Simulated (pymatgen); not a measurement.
# LiCoPO₄: X-ray powder diffraction

LiCoPO₄, orthorhombic, space group Pnma (No. 62), with a = 10.216 Å, b = 5.916 Å and c = 4.702 Å. This is a computed pattern, not a measured one: kinematic X-ray intensities for X-rays of 0.7293 Å from 0° to 20°, with B factors of 1.2 to 1.6 Å² and neutral spherical atoms. Lines under 2 % of the strongest are left out.

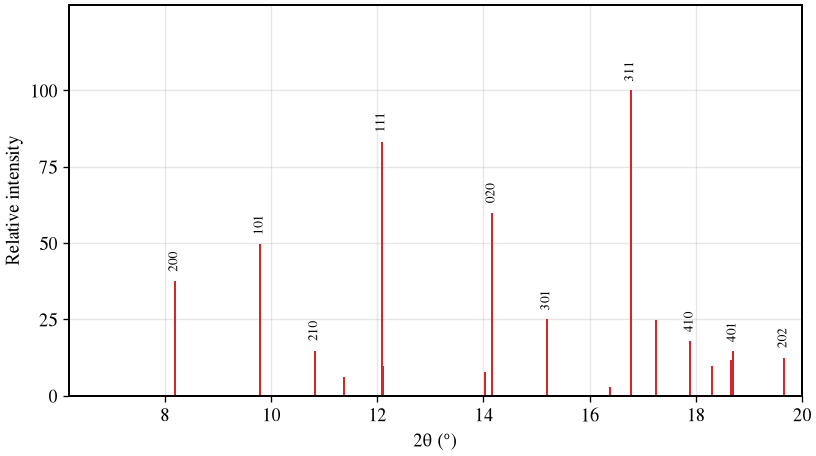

The highest line, (311), stands at 2θ = 16.78° (d = 2.500 Å). The next strongest, (111) at 12.09°, reaches 83 % of it. Towards low angles the pattern ends with (200) at 8.19°, from planes 5.108 Å apart.

The nine strongest lines:

| 2θ (°) | d (Å) | hkl | planes | relative intensity |
| --- | --- | --- | --- | --- |
| 8.19 | 5.108 | 200 | 2 | 37 |
| 9.79 | 4.272 | 101 | 4 | 50 |
| 10.82 | 3.866 | 210 | 4 | 15 |
| 12.09 | 3.463 | 111 | 8 | 83 |
| 14.16 | 2.958 | 020 | 2 | 60 |
| 15.20 | 2.758 | 301 | 4 | 25 |
| 16.78 | 2.500 | 311 | 8 | 100 |
| 17.25 | 2.432 | 121 | 8 | 25 |
| 17.89 | 2.345 | 410 | 4 | 18 |

Cost of the run (pymatgen, X-ray powder pattern, LiCoPO4): 2.5 s of wall time on 1 thread of AMD EPYC 7R43 (Zen 3), shared host.
